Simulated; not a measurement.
**Single-point calculation of AlHF$_{2}$**

- system: AlHF$_{2}$
- method: RKS r2SCAN-D4/def2-TZVPP

The geometry comes from this level: PBE0-D4/def2-TZVP.

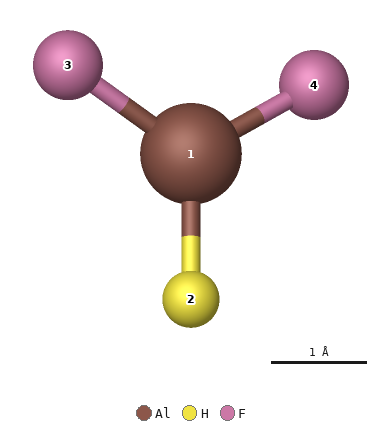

**Figure 1.** The structure (ball-and-stick view, seen at a tilt; atoms are numbered from 1 in the order of the input). Sticks mark near contacts.

**The input**
```yaml
crystal:
  periodic: [false, false, false]
  atoms:
    - {symbol: Al, position_ang: [-0.767011, 0.950484, 0.096188]}
    - {symbol: H, position_ang: [-0.342807, 1.243184, -1.375497]}
    - {symbol: F, position_ang: [0.056509, 1.597035, 1.356977]}
    - {symbol: F, position_ang: [-2.050026, -0.013123, 0.429566]}
basis:
  gaussian: {orbitals: def2-TZVPP}
hamiltonian: {xc: r2scan, dispersion: d4}
```

Launch command:
```bash
dft run in.yaml --threads 2 --pin off --events-out ev --progress --plain --max-ram 4352MiB
```

**Log**
```
Functional definition: r2SCAN
  name "r2SCAN"
  cite "Furness, Kaplan, Ning, Perdew & Sun, J. Phys. Chem. Lett. 11, 8208 (2020) doi:10.1021/acs.jpclett.0c02405"
  cite "Furness, Kaplan, Ning, Perdew & Sun, J. Phys. Chem. Lett. 11, 9248 (2020) doi:10.1021/acs.jpclett.0c03077"
  parent r2scan
  parameter k0 = 0.174
  parameter k1 = 0.065
  parameter a1 = 4.9479
  exchange = r2scan_x(k0 = k0, k1 = k1, a1 = a1)
  correlation = r2scan_c
640 factors; their error is unknown
mean field evaluation 1: about -12046.3490 eV, gradient 5.6e1 eV
mean field evaluation 2: about -12032.2373 eV, gradient 1.1e2 eV
mean field evaluation 4: about -12050.6834 eV, gradient 1.3e0 eV
mean field evaluation 8: about -12050.6838 eV, gradient 2.0e-2 eV
mean field -12050.68378911 eV, -442.8544610028 hartree, gradient 6.2e-5 eV, S^2 0.000000; 0 other end points of the search recorded, 0 dependent functions left out
reference -12050.68380037 eV, -442.8544614166 hartree; 16, 16 occupied and 102, 102 virtual orbitals, 640 factors
Total energy: -12050.69285086 eV, -442.8547940163 hartree
```

**Summary**

- outcome: converged
- total energy: −12050.6929 eV
- mean-field energy: −12050.6838 eV
- dispersion energy: −0.0091 eV
- SCF solution under orbital rotations: stable
- hardware: 2 threads of Intel Xeon @ 2.90GHz, 54 GiB of memory available, shared host
- wall time: 1.4 s (CPU time 2.5 s)
- peak memory: 0.41 GiB
